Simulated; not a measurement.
## STM study: TiNbC2(012) (R-3m bulk, the cell from a database of computed structures, not from a measurement, 9 atomic planes (those closer than 0.6 Å count as one), 10 Å, TiNb-terminated, slab composition Ti5Nb5C8)

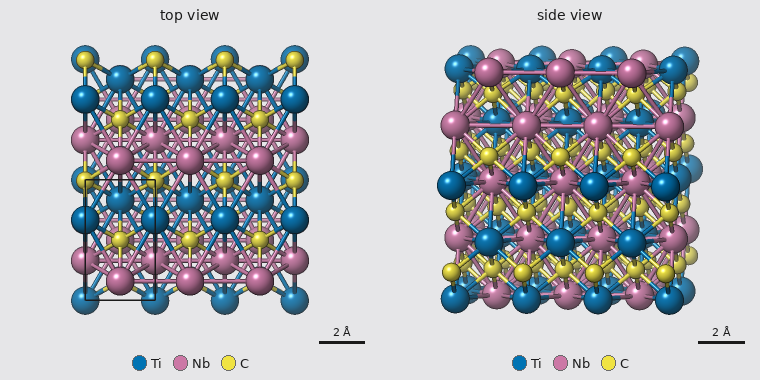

The relaxed structure from above and from the side.

All numbers here come from DFT PBEsol, scalar-relativistic, plane waves, PAW. Cutoff 420 eV, 19 × 11 k-points, Gaussian smearing 0.1 eV, dipole correction. The slab is a cut without reconstruction beyond its cell, at the source's lattice constants, with its lower half held fixed and the rest relaxed. No spin polarisation; a magnetic state wasn't tried and may lie lower. The run warns that the functional's potential is rough in the thin density of the vacuum, where the tip is; weak contrasts and barriers may feel it.

Model: Tersoff–Hamann, s-wave tip, no tip–sample forces. Bias windows are sharp sums over the levels of the k mesh.

```xyz
18
Lattice="3.1304 0.0000 0.0000 0.0000 5.4077 0.0000 0.0000 0.0000 30.2205" Properties=species:S:1:pos:R:3 pbc="T T T"
Ti    0.0000    1.7977   10.0000
Nb    1.5652    4.5016   10.0000
C     1.5652    2.6616   11.2651
C     0.0000    0.0278   11.2900
Ti    1.5652    0.8917   12.5551
Nb    0.0000    3.5955   12.5551
C     0.0000    1.7555   13.8203
C     1.5652    4.5294   13.8451
Ti    0.0000    5.3947   15.0899
Nb    1.5652    2.6865   15.0977
C     1.5652    0.8545   16.3167
C     0.0000    3.6199   16.3372
Ti    1.5652    4.4972   17.5638
Nb    0.0000    1.7796   17.5963
C     0.0000    5.3639   18.8810
C     1.5652    2.7022   18.9313
Ti    0.0000    3.6045   19.9385
Nb    1.5652    0.8595   19.9884
```

## 1. One image

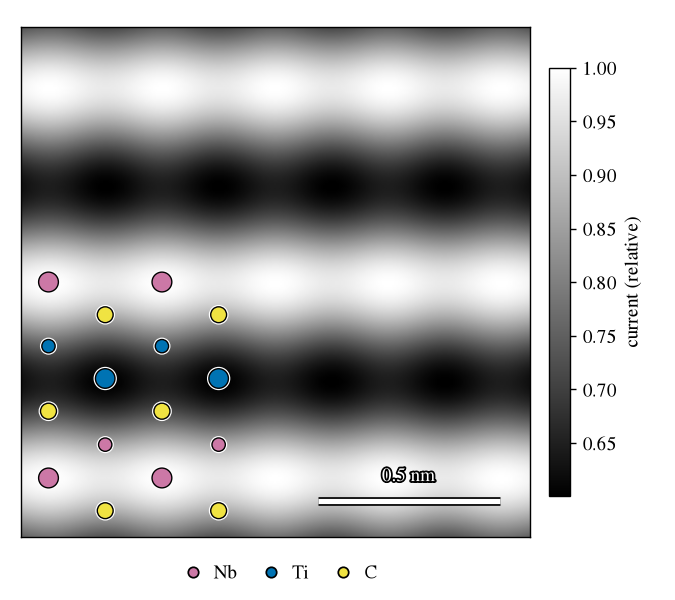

Constant-height image 4.0 Å above the topmost atom of this surface, sample bias +1.00 V. The atoms seen from above are drawn over one corner (deeper ones smaller).

> What lies under the maxima and minima of this image?

The brightest spots lie over the top Nb atoms; the darkest points are over the top Ti atoms. The brightest point carries 1.7 times the current of the darkest.

## 2. Approach curves

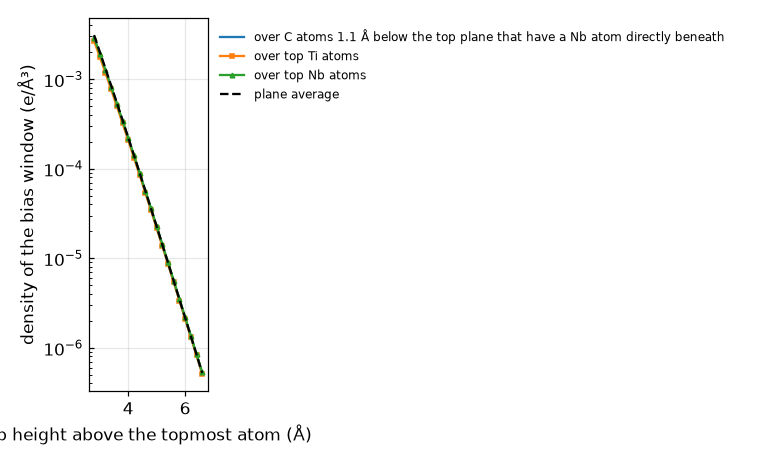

Approach curves over this surface at a sample bias of −2.00 V.

> Estimate the decay constant and the apparent barrier, and compare with the vacuum level, which the run puts 4.56 eV above zero bias.

Near 4 Å the plane average falls as exp(−2.25 z/Å), a factor of 9.5 per ångström, which gives an apparent barrier of 4.8 eV (0.952 eV Å² times the slope squared). The apparent barrier is close to 4.56 eV. At 4 Å the 0.25 eV of states nearest the highest filled state carry 18 % of the density, so deeper states, or ones away from the zone centre, set the barrier.

## 3. Barrier map

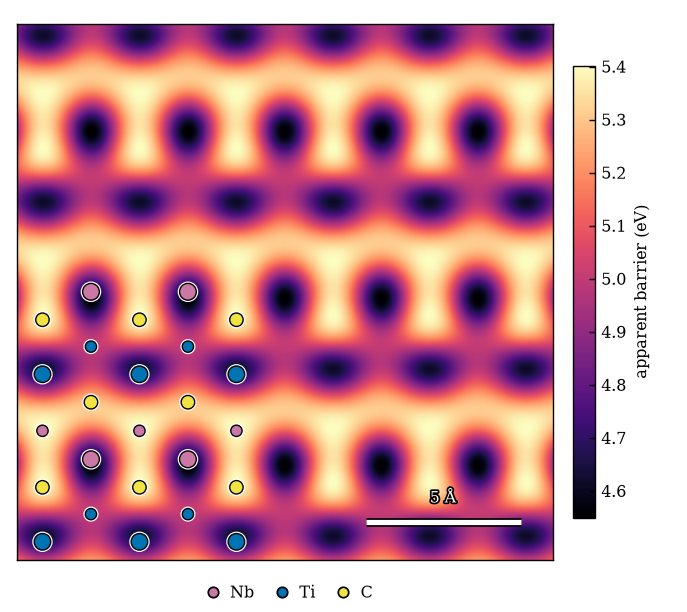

Map of the apparent barrier height, 0.952 eV Å² × (d ln I/dz)², 3.8 Å above this surface at −0.25 V; lighter colours are higher.

> Where is the apparent barrier highest and lowest, and over what range?

It is highest, 5.4 eV, over the sites above the Nb atoms 2.4 Å below the top plane and the C atoms 1.1 Å below the top plane that have a Ti atom directly beneath, and lowest, 4.5 eV, over the top Nb atoms. The vacuum level lies 4.56 eV above zero bias.

## 4. Bias series

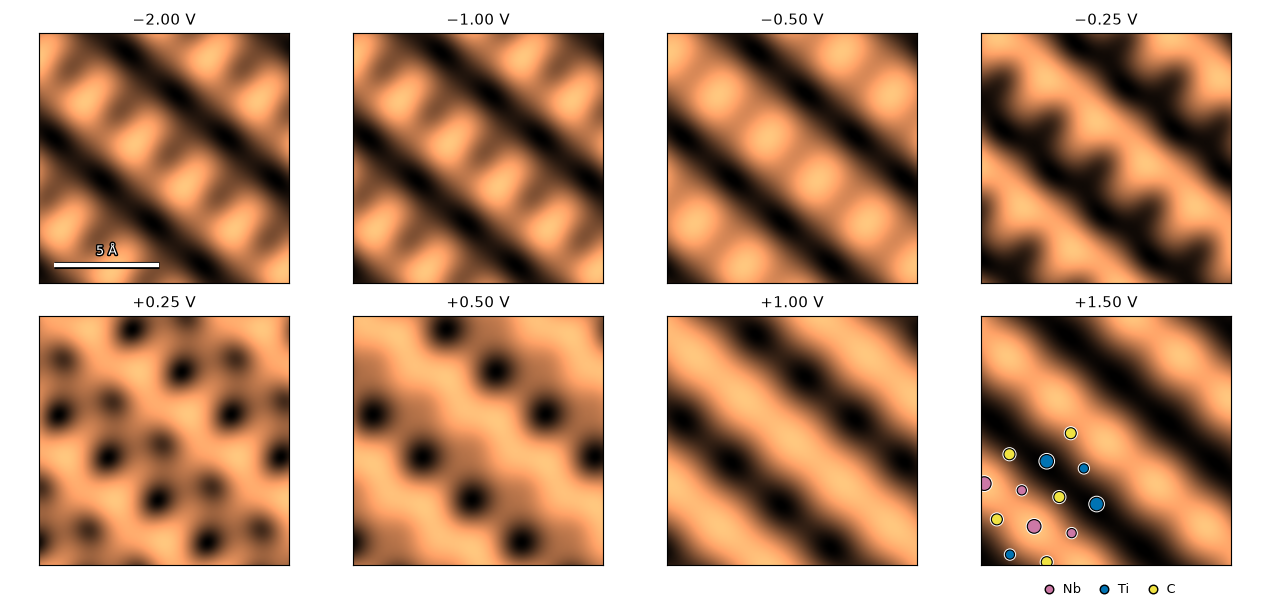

Constant-current images of this surface at 8 sample biases, each on its own colour scale; the last has the atoms seen from above drawn over one corner (deeper ones smaller).

> How do the images change with bias?

```
   bias  set point (e/Å³)  corrugation                                                                                       brightest over
−2.00 V        2.2 × 10⁻⁴         7 pm                               C atoms 1.1 Å below the top plane that have a Ti atom directly beneath
−1.00 V        2.2 × 10⁻⁴         7 pm                               C atoms 1.1 Å below the top plane that have a Ti atom directly beneath
−0.50 V        1.4 × 10⁻⁴        13 pm                                                                    bridge points of the top Nb atoms
−0.25 V        4.0 × 10⁻⁵        21 pm                                                   sites above the Nb atoms 2.4 Å below the top plane
+0.25 V        2.5 × 10⁻⁵        38 pm                               C atoms 1.1 Å below the top plane that have a Nb atom directly beneath
+0.50 V        6.5 × 10⁻⁵        24 pm  points 1.3 Å to the side of the top Nb atoms and sites above the Nb atoms 2.4 Å below the top plane
+1.00 V        2.0 × 10⁻⁴        25 pm                                                                                         top Nb atoms
+1.50 V        3.2 × 10⁻⁴        18 pm                                                                                         top Nb atoms
```

The slab has states at the Fermi level, so this model gives a current down to small biases. Its work function (top face) is 4.56 eV.

The weakest contrasts here depend on the k mesh and on the tip.

Timing: of two timed runs behind this (inputs of 18 atoms), the shorter took 2.4 min of wall time and the longer 2.8 min, on 2 threads of Intel Xeon 6975P-C (Granite Rapids). Among them: PBEsol relaxation, 2.4 min. Launch command: `dft run input.yaml --threads 2 --pin off --max-ram 4423MiB --backend cpu --events-out ev --progress --plain --runs-dir out`. The hosts were shared, and the program was a development build.
